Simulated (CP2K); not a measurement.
# B3LYP/6-31G(d) (spherical functions) run of S2O (Disulfur monoxide)

What is the vertical ionisation energy of S2O (Disulfur monoxide) at B3LYP/6-31G* (spherical functions)? 

Program for the calculation: CP2K 2026.2.

5 further runs of the same task are left out: 4 that didn't finish, 1 set aside as unsound or not needed.

**What was measured.**

From NIST CCCBDB, for the gas: dipole moment 1.47 D.

How close the calculation comes is told below.

**1. The system as given**

S2O: 3 atoms, total charge 0, spin state singlet. As SMILES, `O=S=S`. Geometry: relaxed at PBE0-D4/def2-TZVP.

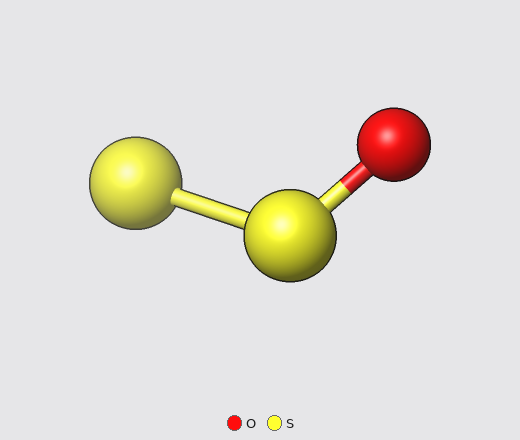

The structure, seen from a chosen angle (oxygen red, sulfur yellow).

**2. The energy at B3LYP/6-31G(d) (spherical functions)**

Input file job.inp:

```
&GLOBAL
  PROJECT job
  RUN_TYPE ENERGY
  PRINT_LEVEL MEDIUM
&END GLOBAL

&FORCE_EVAL
  METHOD QUICKSTEP
  &DFT
    BASIS_SET_FILE_NAME ./6_31gs.basis
    POTENTIAL_FILE_NAME POTENTIAL
    CHARGE 0
    MULTIPLICITY 1
    # Quickstep
    &QS
      METHOD GAPW
      EPS_DEFAULT 1.0E-10
    &END QS
    &MGRID
      CUTOFF 280
      REL_CUTOFF 50
      NGRIDS 4
    &END MGRID
    # no periodic images
    &POISSON
      PERIODIC NONE
      POISSON_SOLVER MULTIPOLE
    &END POISSON
    # self-consistent field
    &SCF
      SCF_GUESS ATOMIC
      EPS_SCF 1.0E-07
      MAX_SCF 100
      ADDED_MOS 5
      &DIAGONALIZATION
        ALGORITHM STANDARD
      &END DIAGONALIZATION
      &MIXING
        METHOD DIRECT_P_MIXING
        ALPHA 0.4
      &END MIXING
    &END SCF
    # exchange and correlation
    &XC
      &XC_FUNCTIONAL
        &HYB_GGA_XC_B3LYP
        &END HYB_GGA_XC_B3LYP
      &END XC_FUNCTIONAL
      # exact exchange
      &HF
        FRACTION 0.2
        &SCREENING
          EPS_SCHWARZ 1.0E-10
          SCREEN_ON_INITIAL_P F
        &END SCREENING
        &INTERACTION_POTENTIAL
          POTENTIAL_TYPE COULOMB
        &END INTERACTION_POTENTIAL
        &MEMORY
          MAX_MEMORY 1050
        &END MEMORY
      &END HF
    &END XC
    # extra output
    &PRINT
      &MOMENTS
        PERIODIC F
        REFERENCE COM
        MAX_MOMENT 1
      &END MOMENTS
      &MO ON
        ENERGIES T
        OCCUPATION_NUMBERS T
        NDIGITS 6
        &EACH
          QS_SCF 0
        &END EACH
        ADD_LAST NUMERIC
      &END MO
      &LOWDIN ON
      &END LOWDIN
      &HIRSHFELD OFF
      &END HIRSHFELD
    &END PRINT
  &END DFT
  # atoms, cell and kinds
  &SUBSYS
    &CELL
      ABC [angstrom] 8.5 9.2 8.1
      PERIODIC NONE
    &END CELL
    &COORD
      UNIT bohr
      O      0.8534570     2.2752680     0.9319562
      S      0.9998919    -0.3883576     0.2814558
      S     -1.8533300    -1.8869104    -1.2134120
    &END COORD
    &TOPOLOGY
      &CENTER_COORDINATES
      &END CENTER_COORDINATES
    &END TOPOLOGY
    &KIND O
      BASIS_SET 6-31Gs
      POTENTIAL ALL
      LEBEDEV_GRID 194
      RADIAL_GRID 100
    &END KIND
    &KIND S
      BASIS_SET 6-31Gs
      POTENTIAL ALL
      LEBEDEV_GRID 194
      RADIAL_GRID 100
    &END KIND
  &END SUBSYS
&END FORCE_EVAL
```

Command:

```bash
$ OMP_NUM_THREADS=1 cp2k.psmp -i job.inp -o job.out
```

Standard output:

```text
CP2K| version string:                                       CP2K version 2026.2
[...]
 GLOBAL| Method name                                                        CP2K
[...]
 GLOBAL| Run type                                                         ENERGY
[...]
 DFT| Spin restricted Kohn-Sham (RKS) calculation                            RKS
 DFT| Multiplicity                                                             1
[...]
 DFT| Charge                                                                   0
[...]
 FUNCTIONAL| HYB_GGA_XC_B3LYP:
[...]
 QS| Method:                                                                GAPW
[...]
 QS| Density cutoff [a.u.]:                                                140.0
[...]
 QS| Relative density cutoff [a.u.]:                                        25.0
[...]
                             - Atoms:                                          3
[...]
                             - Spherical basis functions:                     50
[...]
 Number of electrons:                                                         40
[...]
     1 P_Mix/Diag. 0.40E+00    2.6     0.43033743      -872.1824705865 -8.72E+02
[...]
    17 DIIS/Diag.  0.70E-07    1.0     0.00000002      -871.5465579459 -1.02E-12
  *** SCF run converged in    17 steps ***
[...]
  Overlap energy of the core charge distribution:               0.00000099133604
  Self energy of the core charge distribution:               -416.79710448554869
  Core Hamiltonian energy:                                   -462.92394909742046
  Hartree energy:                                              64.35300268279904
  Exchange-correlation energy:                                 -7.45046795891027
  Hartree-Fock Exchange energy:                               -11.65072803299270
[...]
                     Mulliken Population Analysis
 #  Atom  Element  Kind  Atomic population                           Net charge
       1     O        1          8.418219                             -0.418219
       2     S        2         15.429192                              0.570808
       3     S        2         16.152589                             -0.152589
 # Total charge                             40.000000                  0.000000
[...]
  Dipole moment [Debye]
    X=  0.8276567E+00 Y= -0.1209739E+01 Z= -0.2462246E-02  Total=      1.4657732
 ENERGY| Total FORCE_EVAL ( QS ) energy [hartree]           -871.546557945880522
[...]
```

Run time: 19 s. Hardware: 1 thread of Arm Neoverse V1, shared host; peak memory 0.42 GiB.

**3. The doublet cation**

Input file job.inp:

```
&global
   project_name job
   run_type ENERGY
   print_level MEDIUM
&end

&force_eval
   method QUICKSTEP
   &dft
      basis_set_file_name ./6_31gs.basis
      potential_file_name POTENTIAL
      charge 1
      multiplicity 2
      unrestricted_kohn_sham T
      &qs
         method GAPW
         eps_default 1.0E-10
      &end
      &mgrid
         cutoff 280
         rel_cutoff 50
         ngrids 4
      &end
      &poisson
         periodic NONE
         poisson_solver MULTIPOLE
      &end
      &scf
         scf_guess ATOMIC
         eps_scf 1.0E-06
         max_scf 30
         &ot
            minimizer CG
            preconditioner FULL_ALL
         &end
         &outer_scf
            eps_scf 1.0E-06
            max_scf 10
         &end
      &end
      &xc
         &xc_functional
            &hyb_gga_xc_b3lyp
            &end
         &end
         &hf
            fraction 0.2
            &screening
               eps_schwarz 1.0E-10
            &end
            &memory
               max_memory 1050
            &end
         &end
      &end
      &print
         &moments
            periodic F
            reference COM
            max_moment 1
         &end
         &mo_cubes
            nlumo 3
            nhomo -1
            write_cube F
         &end
         &lowdin ON
         &end
         &hirshfeld OFF
         &end
      &end
   &end
   &subsys
      &cell
         abc 8.5 9.2 8.1
         periodic NONE
      &end
      &coord
         O      4.927440     5.701265     4.617640
         S      5.004930     4.291735     4.273410
         S      3.495070     3.498735     3.482360
      &end
      &kind O
         basis_set 6-31Gs
         potential ALL
         lebedev_grid 194
         radial_grid 100
      &end
      &kind S
         basis_set 6-31Gs
         potential ALL
         lebedev_grid 194
         radial_grid 100
      &end
   &end
&end
```

Command:

```bash
$ OMP_NUM_THREADS=1 cp2k.psmp -i job.inp > job.out 2>&1
```

Standard output:

```text
CP2K| version string:                                       CP2K version 2026.2
[...]
 GLOBAL| Method name                                                        CP2K
[...]
 GLOBAL| Run type                                                         ENERGY
[...]
 DFT| Spin unrestricted (spin-polarized) Kohn-Sham calculation               UKS
 DFT| Multiplicity                                                             2
[...]
 DFT| Charge                                                                   1
[...]
 FUNCTIONAL| HYB_GGA_XC_B3LYP:
[...]
 QS| Method:                                                                GAPW
[...]
 QS| Density cutoff [a.u.]:                                                140.0
[...]
 QS| Relative density cutoff [a.u.]:                                        25.0
[...]
                             - Atoms:                                          3
[...]
                             - Spherical basis functions:                     50
[...]
 Number of electrons:                                                         20
[...]
     1 OT CG       0.15E+00    3.4     0.43263983      -802.7483904105 -8.03E+02
[...]
     6 OT CG       0.44E+00    1.8     0.00000076      -871.1630192517 -5.89E-08
  *** SCF run converged in     6 steps ***
[...]
  Overlap energy of the core charge distribution:               0.00000099133518
  Self energy of the core charge distribution:               -416.79710448554869
  Core Hamiltonian energy:                                   -463.28162807019993
  Hartree energy:                                              64.75899195797209
  Exchange-correlation energy:                                 -7.17876435696632
  Hartree-Fock Exchange energy:                               -11.58897917491654
[...]
                     Mulliken Population Analysis
 #  Atom  Element  Kind  Atomic population (alpha,beta) Net charge  Spin moment
       1     O        1         4.128991     4.132985    -0.261976    -0.003994
       2     S        2         7.617317     7.561894     0.820789     0.055424
       3     S        2         8.253692     7.305122     0.441187     0.948570
 # Total charge and spin       20.000000    19.000000     1.000000     1.000000
[...]
  Dipole moment [Debye]
    X= -0.4348126E+00 Y= -0.2140317E+01 Z= -0.7349958E+00  Total=      2.3043953
[...]
 HOMO - LUMO gap [eV] :    2.524388
 ENERGY| Total FORCE_EVAL ( QS ) energy [hartree]           -871.163019251716946
[...]
```

Wall time 3 min (1 thread of Arm Neoverse V1, shared host); peak memory 0.49 GiB.

**4. Outcome**

At B3LYP/6-31G* (spherical functions):

| quantity | value |
| --- | --- |
| singlet S2O: total energy | -871.54656 Eh |
| singlet S2O: dipole moment | 1.47 D |
| singlet S2O: HOMO energy | -7.68 eV |
| singlet S2O: LUMO energy | -3.98 eV |
| singlet S2O: HOMO–LUMO gap | 3.70 eV |
| doublet cation: total energy | -871.16302 Eh |
| doublet cation: HOMO energy (highest over α and β) | -15.69 eV |
| doublet cation: LUMO energy (lowest over α and β) | -13.17 eV |
| doublet cation: ⟨S²⟩ | 0.764 |
| vertical ionisation energy (to the doublet cation) | 10.437 eV |

Removing an electron at fixed nuclei costs 10.44 eV (241 kcal/mol). The negative HOMO energy of the first species, 7.68 eV, lies 2.75 eV below that difference. At B3LYP/6-31G*: The measured dipole moment is 1.47 D (NIST CCCBDB); the computed value is within 0.01 D.
